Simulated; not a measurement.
**Charge state 0 of N_O in SrO (Fm-3m)**

Aim: the structure, spin and electronic states of N_O in SrO (Fm-3m) with charge 0. The model is a cell of 54 host atoms with 1 O taken out and 1 N put in.

Method: plane-wave PAW DFT, r2SCAN; relaxation and single points of a defect supercell.

**1. The starting structure**

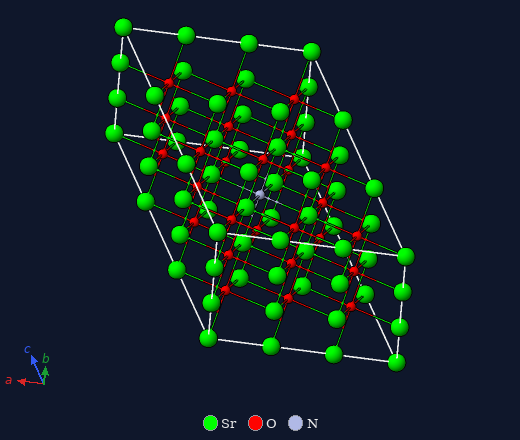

Start, viewed from a free direction; strontium green, oxygen red, nitrogen light blue. Bonds to atoms that aren't drawn are left out. Some periodic images of atoms are drawn too.

The cell holds 54 atoms: 27 Sr, 26 O and 1 N. Cell: a = 10.947 Å, b = 10.947 Å, c = 10.947 Å, α = 60.0°, β = 60.0°, γ = 60.0°. It derives from SrO (space group Fm-3m). Nearest the centre at fractional (0.667, 0.667, 0.333): N52 at 0.00 Å, Sr27 at 2.58 Å, Sr33 at 2.58 Å, Sr31 at 2.58 Å, Sr43 at 2.58 Å, Sr45 at 2.58 Å, Sr49 at 2.58 Å, O46 at 3.65 Å.

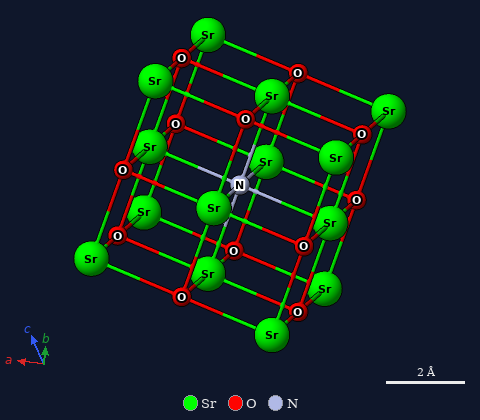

The atoms within 5 Å of the centre.

Structure file:

```xyz
54
Lattice="0.0000 7.7404 7.7404 7.7404 0.0000 7.7404 7.7404 7.7404 0.0000" Properties=species:S:1:pos:R:3 pbc="T T T"
Sr    2.5801    2.5801    2.5801
O     0.0000    0.0000    0.0000
Sr    5.1603    5.1603    2.5801
O     2.5801    2.5801    0.0000
Sr    7.7404    7.7404    2.5801
O     5.1603    5.1603    0.0000
Sr    5.1603    2.5801    5.1603
O     2.5801    0.0000    2.5801
Sr    7.7404    5.1603    5.1603
O     5.1603    2.5801    2.5801
Sr   10.3205    7.7404    5.1603
O     7.7404    5.1603    2.5801
Sr    7.7404    2.5801    7.7404
O     5.1603    0.0000    5.1603
Sr   10.3205    5.1603    7.7404
O     7.7404    2.5801    5.1603
Sr   12.9007    7.7404    7.7404
O    10.3205    5.1603    5.1603
Sr    2.5801    5.1603    5.1603
O     0.0000    2.5801    2.5801
Sr    5.1603    7.7404    5.1603
O     2.5801    5.1603    2.5801
Sr    7.7404   10.3205    5.1603
O     5.1603    7.7404    2.5801
Sr    5.1603    5.1603    7.7404
O     2.5801    2.5801    5.1603
Sr    7.7404    7.7404    7.7404
O     5.1603    5.1603    5.1603
Sr   10.3205   10.3205    7.7404
O     7.7404    7.7404    5.1603
Sr    7.7404    5.1603   10.3205
O     5.1603    2.5801    7.7404
Sr   10.3205    7.7404   10.3205
O     7.7404    5.1603    7.7404
Sr   12.9007   10.3205   10.3205
O    10.3205    7.7404    7.7404
Sr    2.5801    7.7404    7.7404
O     0.0000    5.1603    5.1603
Sr    5.1603   10.3205    7.7404
O     2.5801    7.7404    5.1603
Sr    7.7404   12.9007    7.7404
O     5.1603   10.3205    5.1603
Sr    5.1603    7.7404   10.3205
O     2.5801    5.1603    7.7404
Sr    7.7404   10.3205   10.3205
O     5.1603    7.7404    7.7404
Sr   10.3205   12.9007   10.3205
O     7.7404   10.3205    7.7404
Sr    7.7404    7.7404   12.9007
O     5.1603    5.1603   10.3205
Sr   10.3205   10.3205   12.9007
N     7.7404    7.7404   10.3205
Sr   12.9007   12.9007   12.9007
O    10.3205   10.3205   10.3205
```

Known beforehand: the electronic dielectric constant, 3.86, and the static one, 21.43, computed on the host (DFPT, PBEsol, on the r2SCAN cell), and a cell off the functional's own equilibrium shifts the ionic part.

The cell's shortest repeat is 10.9 Å.

Spin is on, and the cell's moment is fixed at 1 μB.

**2. Geometry, r2SCAN**

Each atom starts 0.05 Å or so off its site in a random direction: a symmetric start keeps its symmetry, and would miss off-centre moves and Jahn–Teller distortions. Forces are taken at one point at (¼, ¼, ¼). The electron count is odd, so at least one spin is unpaired; this run locks the moment at 1 μB.

q0_M1.relax/input.yaml

```yaml
crystal:
  lattice:
    - [0.0, 2.58013597, 2.58013597]
    - [2.58013597, 0.0, 2.58013597]
    - [2.58013597, 2.58013597, 0.0]
  atoms:
    - { symbol: Sr, position: [0.5, 0.5, 0.5] }
    - { symbol: O, position: [0.0, 0.0, 0.0] }
  supercell: [3, 3, 3]
  defects: [{ substitution: { at: 51, symbol: "N" } }]
basis:
  ecutwfc: 500
  xc_grid: 2
hamiltonian:
  xc: r2scan
  pseudopotentials: { kind: paw, paw: { folder: soft_1 } }
kpoints:
  mp_grid: { grid: [1, 1, 1], shift: [0.25, 0.25, 0.25] }
magnetization:
  spin_polarized: true
  initial_magnetization: 1
  spin_locking: { lock_magnetization: hard }
scf:
  occupations: { method: fixed }
  max_iter: 100
output:
  forces: true
  charged_corrections: { epsilon: 3.86, static_epsilon: 21.43 }
relax:
  f_tol: 0.02
  max_steps: 80
  random_displacement: { amplitude: 0.05, seed: 6986 }
checkpoint:
  write: "../q0_M1.relax.run"
  compress: false
  write_wavefunctions: true
  write_every: 100000
```

Run with:

```bash
> dft run input.yaml --threads 4 --pin off --max-ram 7536MiB --backend cpu --events-out ev --progress --plain --runs-dir out
```

Numbers of over 12 decimals in the logs are rounded to 6 here.

The log of the run:

```text
[... repeated set-up lines and file paths are left out, and long positions are rounded to six places ...]
Warning: This run holds its total moment fixed (magnetization.spin_locking.lock_magnetization: hard) and mixes its density by anderson or broyden (scf.mixing.algorithm, typed or taken by auto). [...]
Engine: dft, x86_64-unknown-linux-gnu
Pseudopotentials: kind: paw
Pseudopotential: Sr, paw, valence charge 10, recommended cutoff 500 eV (meta_gga), soft_1/Sr.paw
Pseudopotential: O, paw, valence charge 6, recommended cutoff 500 eV (meta_gga), soft_1/O.paw
Pseudopotential: N, paw, valence charge 5, recommended cutoff 500 eV (meta_gga), soft_1/N.paw
Functional definition: r2SCAN
  parameter k0 = 0.174
  parameter k1 = 0.065
  parameter a1 = 4.9479
  exchange = r2scan_x(k0 = k0, k1 = k1, a1 = a1)
  correlation = r2scan_c
Crystal: 54 atoms, lattice volume = 927.516 Å³
Basis set: ecut = 500 eV, 23505 PW (Γ), exchange–correlation on 160×160×160 points (8 copies of the dense FFT grid, shifted against one another)
Bands: 270, of which v1, the nominal top of the filled ones, is band 216 counted from 1 (215 counted from 0)
Symmetry: 1 space group operations
k-points: 1
Non-local potential: Sr, projectors of the file, l = 0: 3, l = 1: 2, l = 2: 2
Non-local potential: O, projectors of the file, l = 0: 2, l = 1: 2, l = 2: 1
Non-local potential: N, projectors of the file, l = 0: 2, l = 1: 2, l = 2: 1
PAW form: soft (Blöchl's): semilocal exchange-correlation on the pseudo side does not see the compensation charge
PAW frozen core: Sr, regenerated for the run's functional (the file was generated under x = pbe(κ = 0.804, μ = 0.219515), c = pbe(β = 0.066725))
PAW frozen core: O, regenerated for the run's functional (the file was generated under x = pbe(κ = 0.804, μ = 0.219515), c = pbe(β = 0.066725))
PAW frozen core: N, regenerated for the run's functional (the file was generated under x = pbe(κ = 0.804, μ = 0.219515), c = pbe(β = 0.066725))
PAW one-centre angular grid: Sr, 302 points (default); XC on 160 Gauss nodes
PAW one-centre angular grid: O, 302 points (default); XC on 160 Gauss nodes
PAW one-centre angular grid: N, 302 points (default); XC on 160 Gauss nodes
Initial density: superposition of atomic densities (chi_scale 0.1, normalization cell, long waves kept (reshape's long-wave potential 0.13 eV rms))
Starting moments: Σ|m| = 1 μB on 54 of 54 sites
Initial wavefunctions: pseudopotential atomic-orbital guess
Functional: x = r2scan, c = r2scan; τ floored in thin density (d = 2e-4 eV/Å³)
SCF iter   1: F=—  HF=-111245.528795 eV  |F-HF|=—  |Δ(HF+E_count)|=         —  Δρ=4.08e-2 (↑3.86e-2 ↓4.08e-2)  dr2=5.65e1  dr2_τ=5.93e-1  dr2_m=6.78e-2  M=1.000 μB ∫|m|=1.065 μB  β_m=1.20  ethr=3.10e-3  ⟨swp⟩=8.0  Hψ=1910  notcnv=0  defer=108
preconditioner: auto → Resta (q_TF=auto, 2.401 Å⁻¹)  ε∞=3.2  [insulator: Δε(μ)=0.014 eV  Ē_g=16.073 eV  n_scr=180 (ndim 8)  ℏωp=23.7 eV  f_vac=0.000  ε∞_Penn≈3.2]
spin=Collinear: Resta preconditioning applied to the charge; magnetization (m = ρ↑ − ρ↓) channel mixes plain (no charge-response kernel on spin).
SCF iter   2: F=—  HF=-111240.846244 eV  |F-HF|=—  |Δ(HF+E_count)|=    4.68e0  Δρ=1.98e-2 (↑1.60e-2 ↓1.98e-2)  dr2=9.99e0  dr2_τ=3.12e-1  dr2_m=4.40e-1  M=1.000 μB ∫|m|=1.290 μB  β_m=1.20  ethr=3.10e-3  ⟨swp⟩=4.0  Hψ=775  notcnv=0  defer=108  κ⁻¹=1.0e0(r=1)
SCF iter   3: F=—  HF=-111241.924818 eV  |F-HF|=—  |Δ(HF+E_count)|=    1.08e0  Δρ=1.19e-2 (↑1.15e-2 ↓1.19e-2)  dr2=5.40e0  dr2_τ=4.13e-2  dr2_m=7.09e-3  M=1.000 μB ∫|m|=1.242 μB  β_m=1.20  ethr=2.32e-3  ⟨swp⟩=5.0  Hψ=784  notcnv=0  defer=103  κ⁻¹=3.9e-2(r=2)
SCF iter   4: F=—  HF=-111243.119199 eV  |F-HF|=—  |Δ(HF+E_count)|=    1.19e0  Δρ=6.19e-3 (↑6.19e-3 ↓6.01e-3)  dr2=1.55e0  dr2_τ=1.46e-2  dr2_m=6.35e-3  M=1.000 μB ∫|m|=1.176 μB  β_m=1.20  ethr=1.25e-3  ⟨swp⟩=2.5  Hψ=754  notcnv=0  defer=102  κ⁻¹=1.2e-2(r=3)
SCF iter   5: F=—  HF=-111243.483065 eV  |F-HF|=—  |Δ(HF+E_count)|=   3.64e-1  Δρ=2.54e-3 (↑2.30e-3 ↓2.54e-3)  dr2=1.77e-1  dr2_τ=3.46e-3  dr2_m=3.33e-3  M=1.000 μB ∫|m|=1.154 μB  β_m=1.20  ethr=3.60e-4  ⟨swp⟩=6.0  Hψ=971  notcnv=0  defer=103  κ⁻¹=3.8e-3(r=4)
SCF iter   6: F=—  HF=-111243.524653 eV  |F-HF|=—  |Δ(HF+E_count)|=   4.16e-2  Δρ=1.39e-3 (↑1.36e-3 ↓1.39e-3)  dr2=4.24e-2  dr2_τ=8.12e-4  dr2_m=1.94e-4  M=1.000 μB ∫|m|=1.150 μB  β_m=1.20  ethr=4.11e-5  ⟨swp⟩=2.5  Hψ=696  notcnv=0  defer=103  κ⁻¹=4.5e-4(r=5)
SCF iter   7: F=—  HF=-111243.539589 eV  |F-HF|=—  |Δ(HF+E_count)|=   1.49e-2  Δρ=7.01e-4 (↑7.01e-4 ↓6.69e-4)  dr2=1.05e-2  dr2_τ=2.23e-4  dr2_m=9.45e-5  M=1.000 μB ∫|m|=1.143 μB  β_m=1.20  ethr=9.83e-6  ⟨swp⟩=5.0  Hψ=687  notcnv=0  defer=105  κ⁻¹=1.2e-4(r=6)
SCF iter   8: F=—  HF=-111243.545168 eV  |F-HF|=—  |Δ(HF+E_count)|=   5.58e-3  Δρ=1.57e-4 (↑1.51e-4 ↓1.57e-4)  dr2=3.41e-4  dr2_τ=1.87e-5  dr2_m=1.95e-5  M=1.000 μB ∫|m|=1.141 μB  β_m=1.20  ethr=2.44e-6  ⟨swp⟩=3.0  Hψ=827  notcnv=0  defer=105  κ⁻¹=1.1e-5(r=7)
SCF iter   9: F=—  HF=-111243.547172 eV  |F-HF|=—  |Δ(HF+E_count)|=   2.00e-3  Δρ=1.07e-4 (↑1.03e-4 ↓1.07e-4)  dr2=1.57e-4  dr2_τ=5.34e-6  dr2_m=1.07e-6  M=1.000 μB ∫|m|=1.141 μB  β_m=1.20  ethr=7.91e-8  ⟨swp⟩=2.0  Hψ=918  notcnv=0  defer=105  κ⁻¹=1.2e-6(r=8)
SCF iter  10: F=—  HF=-111243.547303 eV  |F-HF|=—  |Δ(HF+E_count)|=   1.31e-4  Δρ=5.63e-5 (↑4.60e-5 ↓5.63e-5)  dr2=3.78e-5  dr2_τ=1.22e-6  dr2_m=1.24e-6  M=1.000 μB ∫|m|=1.141 μB  β_m=1.20  ethr=3.65e-8  ⟨swp⟩=2.0  Hψ=769  notcnv=0  defer=105  κ⁻¹=5.4e-6(r=8)
SCF iter  11: F=—  HF=-111243.547336 eV  |F-HF|=—  |Δ(HF+E_count)|=   3.32e-5  Δρ=3.31e-5 (↑1.96e-5 ↓3.31e-5)  dr2=1.32e-5  dr2_τ=1.02e-7  dr2_m=5.15e-7  M=1.000 μB ∫|m|=1.141 μB  β_m=1.20  ethr=2.32e-9  ⟨swp⟩=5.0  Hψ=1818  notcnv=0  κ⁻¹=1.6e-6(r=8)
SCF iter  12: F=—  HF=-111243.547339 eV  |F-HF|=—  |Δ(HF+E_count)|=   3.49e-6  Δρ=3.09e-5 (↑1.76e-5 ↓3.09e-5)  dr2=1.14e-5  dr2_τ=4.20e-8  dr2_m=4.11e-7  M=1.000 μB ∫|m|=1.141 μB  β_m=1.20  ethr=2.32e-9  ⟨swp⟩=4.5  Hψ=1440  notcnv=0  κ⁻¹=4.5e-7(r=8)
SCF iter  13: F=—  HF=-111243.547344 eV  |F-HF|=—  |Δ(HF+E_count)|=   4.21e-6  Δρ=2.83e-5 (↑1.58e-5 ↓2.83e-5)  dr2=9.62e-6  dr2_τ=2.34e-8  dr2_m=3.48e-7  M=1.000 μB ∫|m|=1.141 μB  β_m=1.20  ethr=2.32e-9  ⟨swp⟩=5.0  Hψ=1656  notcnv=0  κ⁻¹=1.8e-6(r=8)
SCF iter  14: F=—  HF=-111243.547351 eV  |F-HF|=—  |Δ(HF+E_count)|=   7.56e-6  Δρ=2.35e-5 (↑1.36e-5 ↓2.35e-5)  dr2=6.95e-6  dr2_τ=2.49e-8  dr2_m=2.28e-7  M=1.000 μB ∫|m|=1.141 μB  β_m=1.20  ethr=2.23e-9  ⟨swp⟩=5.5  Hψ=1898  notcnv=0  κ⁻¹=2.5e-6(r=8)
[...]
SCF iter   1: F=—  HF=-111244.007816 eV  |F-HF|=—  |Δ(HF+E_count)|=         —  Δρ=6.85e-5 (↑4.37e-5 ↓6.85e-5)  dr2=6.34e-5  dr2_τ=1.57e-4  dr2_m=7.83e-6  M=1.000 μB ∫|m|=1.123 μB  β_m=1.20  ethr=1.24e-7  ⟨swp⟩=5.0  Hψ=1336  notcnv=0  defer=105
SCF iter   2: F=—  HF=-111244.009673 eV  |F-HF|=—  |Δ(HF+E_count)|=   1.86e-3  Δρ=3.11e-5 (↑3.11e-5 ↓2.99e-5)  dr2=2.37e-5  dr2_τ=3.81e-7  dr2_m=2.25e-7  M=1.000 μB ∫|m|=1.123 μB  β_m=1.20  ethr=1.47e-8  ⟨swp⟩=2.0  Hψ=1008  notcnv=0  defer=102  κ⁻¹=1.0e0(r=1)
SCF iter   3: F=—  HF=-111244.009671 eV  |F-HF|=—  |Δ(HF+E_count)|=   2.32e-6  Δρ=2.15e-5 (↑1.85e-5 ↓2.15e-5)  dr2=9.21e-6  dr2_τ=1.34e-7  dr2_m=1.22e-7  M=1.000 μB ∫|m|=1.123 μB  β_m=1.20  ethr=5.51e-9  ⟨swp⟩=2.0  Hψ=767  notcnv=0  defer=102  κ⁻¹=2.5e-2(r=2)
SCF iter   4: F=—  HF=-111244.009672 eV  |F-HF|=—  |Δ(HF+E_count)|=   7.24e-7  Δρ=1.52e-5 (↑9.39e-6 ↓1.52e-5)  dr2=2.82e-6  dr2_τ=2.15e-8  dr2_m=1.19e-7  M=1.000 μB ∫|m|=1.123 μB  β_m=1.20  ethr=2.14e-9  ⟨swp⟩=2.5  Hψ=768  notcnv=0  defer=102  κ⁻¹=2.4e-3(r=3)
SCF iter   5: F=—  HF=-111244.009672 eV  |F-HF|=—  |Δ(HF+E_count)|=   7.62e-7  Δρ=1.50e-5 (↑8.42e-6 ↓1.50e-5)  dr2=2.61e-6  dr2_τ=1.10e-8  dr2_m=1.06e-7  M=1.000 μB ∫|m|=1.123 μB  β_m=1.20  ethr=6.55e-10  ⟨swp⟩=2.5  Hψ=768  notcnv=0  defer=102  κ⁻¹=3.9e-4(r=4)
SCF iter   6: F=—  HF=-111244.009673 eV  |F-HF|=—  |Δ(HF+E_count)|=   6.93e-7  Δρ=1.45e-5 (↑8.12e-6 ↓1.45e-5)  dr2=2.49e-6  dr2_τ=7.48e-9  dr2_m=9.48e-8  M=1.000 μB ∫|m|=1.123 μB  β_m=1.20  ethr=6.07e-10  ⟨swp⟩=2.5  Hψ=768  notcnv=0  defer=102  κ⁻¹=7.6e-5(r=5)
SCF iter   7: F=—  HF=-111244.009674 eV  |F-HF|=—  |Δ(HF+E_count)|=   1.23e-6  Δρ=1.28e-5 (↑7.35e-6 ↓1.28e-5)  dr2=2.09e-6  dr2_τ=5.43e-9  dr2_m=6.88e-8  M=1.000 μB ∫|m|=1.123 μB  β_m=1.20  ethr=5.78e-10  ⟨swp⟩=3.0  Hψ=848  notcnv=0  defer=102  κ⁻¹=2.7e-5(r=6)
SCF iter   8: F=—  HF=-111244.009677 eV  |F-HF|=—  |Δ(HF+E_count)|=   2.48e-6  Δρ=3.78e-6 (↑3.13e-6 ↓3.78e-6)  dr2=3.36e-7  dr2_τ=3.59e-9  dr2_m=6.11e-9  M=1.000 μB ∫|m|=1.123 μB  β_m=1.20  ethr=4.86e-10  ⟨swp⟩=4.5  Hψ=1282  notcnv=0  defer=102  κ⁻¹=1.0e-5(r=7)
SCF iter   9: F=-111244.009677 eV  HF=-111244.009677 eV  |F-HF|=1.83e-8  |Δ(HF+E_count)|=   1.59e-8  Δρ=2.21e-6 (↑2.02e-6 ↓2.21e-6)  dr2=7.79e-8  dr2_τ=1.71e-9  dr2_m=1.11e-9  M=1.000 μB ∫|m|=1.123 μB  ethr=2.32e-11  ⟨swp⟩=3.0  Hψ=2339  notcnv=0
SCF 9 converged in 9 iterations: F = -111244.009677 eV  dr2 = 7.79e-8
relax step   9: F+E_penalty+E_count = -111244.00967685 eV  Δ(F+E_penalty+E_count) = -9.072e-5 eV  max|allowed force component| = 3.842e-3 eV/Å  Δτ_max = 0.0014 Å  (9 SCF iters, accepted)
NSCF: frozen V_eff on 1 k-points
the search or the solves at the SCF's close seem to have found levels that the self-consistency loop had missed (the run counts 1). By its estimate they hold under 1e-12 electrons; where the run keeps them, the occupations were computed again with them
iter 1 solved again at ethr=1.81e-11 eV; its pass at ethr=3.10e-3 eV (dr2=7.80e-8 eV) is discarded
SCF iter   1: F=—  HF=-111244.009677 eV  |F-HF|=—  |Δ(HF+E_count)|=         —  Δρ=2.21e-6 (↑2.02e-6 ↓2.21e-6)  dr2=7.79e-8  dr2_τ=1.71e-9  dr2_m=1.11e-9  M=1.000 μB ∫|m|=1.123 μB  β_m=1.20  ethr=1.81e-11  ⟨swp⟩=1.0  Hψ=1502  notcnv=0
SCF iter   2: F=-111244.009677 eV  HF=-111244.009677 eV  |F-HF|=1.66e-8  |Δ(HF+E_count)|=   1.08e-8  Δρ=1.82e-6 (↑1.53e-6 ↓1.82e-6)  dr2=4.61e-8  dr2_τ=9.28e-10  dr2_m=7.53e-10  M=1.000 μB ∫|m|=1.123 μB  ethr=1.81e-11  ⟨swp⟩=3.5  Hψ=1143  notcnv=0
SCF 10 converged in 2 iterations: F = -111244.009677 eV  dr2 = 4.61e-8
NSCF: frozen V_eff on 1 k-points
the band table was solved once a step of the walk had ended and its energy, with any forces and stress, was formed, with the checks that follow a solve (1933 applications of the Hamiltonian). They found nothing against the state; [...]
SCF converged after 2 iterations
Stability not checked: this state was not tested for a lower state beside it, because the mixer in use, unlike msr1, does not test its closes by its own steps (another_mixer; see scf.mixing.algorithm and scf.lower_state_search)
Magnetization: 1.0000 μB (216.0000 up, 215.0000 down)
Absolute magnetization: 1.1221 μB (∫|ρ↑−ρ↓|, with the PAW one-centre terms)
Spin contamination: 0.0059 ħ² per cell (⟨S²⟩ above its minimum at these occupations)
Per-site moments (μB) at R_I (Å): [(-8.619989858966935e-6, 1.057633), (0.016831, 1.053009), (-8.655258365037404e-6, 1.057582), [... 51 left out ...]
Free energy (F): -111244.009677 eV
Harris-Foulkes:  -111244.009677 eV  (|F-HF|=1.66e-8)
Internal energy: -111244.009677 eV  (E = F + TS)
E sigma→0 (E₀):  -111244.009677 eV
Fermi energy:    8.206355 (↑ 7.857458, ↓ 8.206355) eV
--- Per-component energies (eV) ---
  E_band       = -1910.685920
  E_kinetic    = 10910.107659
  E_local      = -23806.137040  (includes V_loc(G=0)·N_el)
  E_nonlocal   = 7659.771625
  E_hartree    = 6340.713473
  E_xc         = -6415.548091
  E_vxc        = -7426.576882  (∫ρ·V_xc dr)
  E_paw        = -77625.376250  (= ΣΔE_a)
  E_vpaw       = -2354.130873  (= ΣTr[D̂ρ^β])
  E_aug_tail   = 0.007352  (compensation charges beyond the density's cutoff)
  E_vtau       = 424.844956  (kinetic-family band-sum trace: ∫τ·v_τ [+ j·A + Jᵃ·Aᵃ] dr)
  E_ewald      = -28302.745393
  E_core_change = -4.803011  (= ΣΔE_core)
  E_smearing   = -0.000000  (= −TS)
  E_closure    = -0.000000  (closes the sum)
  Σ components = -111244.009677   (vs F -111244.009677, Δ=0.00e0)
--- Forces (eV/Å), atoms counted from 1 ---
  atom   1  Sr    -0.00029849    -0.00037316     0.00127237
  atom   2  O      0.00126062     0.00087071    -0.00146842
  [... 24 atoms left out ...]
  atom  27  Sr    -0.00384009    -0.00274336     0.00295952
  [... 3 atoms left out ...]
  atom  31  Sr     0.00255053     0.00077718    -0.00122550
  [... 1 atom left out ...]
  atom  33  Sr    -0.00119198    -0.00339060     0.00276563
  [... 2 atoms left out ...]
  atom  36  O      0.00160544     0.00055713    -0.00285609
  [... 6 atoms left out ...]
  atom  43  Sr     0.00199433     0.00231238    -0.00254521
  [... 1 atom left out ...]
  atom  45  Sr    -0.00264801    -0.00197234     0.00273108
  [... 2 atoms left out ...]
  atom  48  O      0.00023993     0.00009751    -0.00168120
  atom  49  Sr     0.00367313     0.00285687    -0.00271480
  [... 2 atoms left out ...]
  atom  52  N     -0.00013221     0.00297016    -0.00183433
  [... 1 atom left out ...]
  atom  54  O     -0.00073972    -0.00010797    -0.00113639
  max |Σ_I F_I| component: 4.04e-3 eV/Å
--- Band table (eV) ---
  k-point 0 ↑: bands = ["-25.8752", "-25.8591", "-25.8100", "-25.7777", [... 262 left out ...] "15.4895", "15.5338", "15.5387", "15.6563"]
  k-point 0 ↓: bands = ["-25.8586", "-25.8336", "-25.7988", "-25.7766", [... 262 left out ...] "15.5056", "15.5351", "15.5420", "15.7083"]
--- Relaxed structure (9 steps of the walk, 7 accepted, 0 SCFs on fresh bases) ---
  F+E_penalty+E_count = -111244.00967685 eV   max|allowed force component| = 3.842e-3 eV/Å
  atoms:
    - { symbol: Sr, position: [0.166571, 0.166137, 0.166809] }
    - { symbol: O, position: [-0.002070, -0.002507, 0.001926] }
    [... 24 atoms left out ...]
    - { symbol: Sr, position: [0.500137, 0.499713, 0.499101] }
    [... 3 atoms left out ...]
    - { symbol: Sr, position: [0.495672, 0.836420, 0.163311] }
    [... 1 atom left out ...]
    - { symbol: Sr, position: [0.496321, 0.837044, 0.503599] }
    [... 2 atoms left out ...]
    - { symbol: O, position: [0.333524, 0.666450, 0.666504] }
    [... 6 atoms left out ...]
    - { symbol: Sr, position: [0.836869, 0.495241, 0.163302] }
    [... 1 atom left out ...]
    - { symbol: Sr, position: [0.837492, 0.495857, 0.503607] }
    [... 2 atoms left out ...]
    - { symbol: O, position: [0.666891, 0.333047, 0.666552] }
    - { symbol: Sr, position: [0.833031, 0.832599, 0.167795] }
    [... 2 atoms left out ...]
    - { symbol: N, position: [0.666572, 0.666191, 0.333436] }
    [... 1 atom left out ...]
    - { symbol: O, position: [0.666575, 0.666143, 0.668620] }
```

Wall time 8.4 min (4 threads of Intel Xeon Platinum 8259CL at 2.50GHz (Skylake/Cascade Lake), shared host); peak memory 3.9 GiB.

(Continued in part 2 of 2.)

[Logs are printed without paths, hosts, clocks, repeated set-up lines and the standing remarks that a program may print on its own settings, such as how far it seeks lower states.]

[Hosts, paths, dates, database ids (printed as entryN), source tags and the programs' standing remarks are cut or masked in the printed files.]

[A defect's name tells the site on which it was built; relaxed atoms can leave that site.]

[For some hosts the program warned that the k-mesh of the response run may be too coarse for force constants and the static dielectric constant; such warnings are not shown here.]
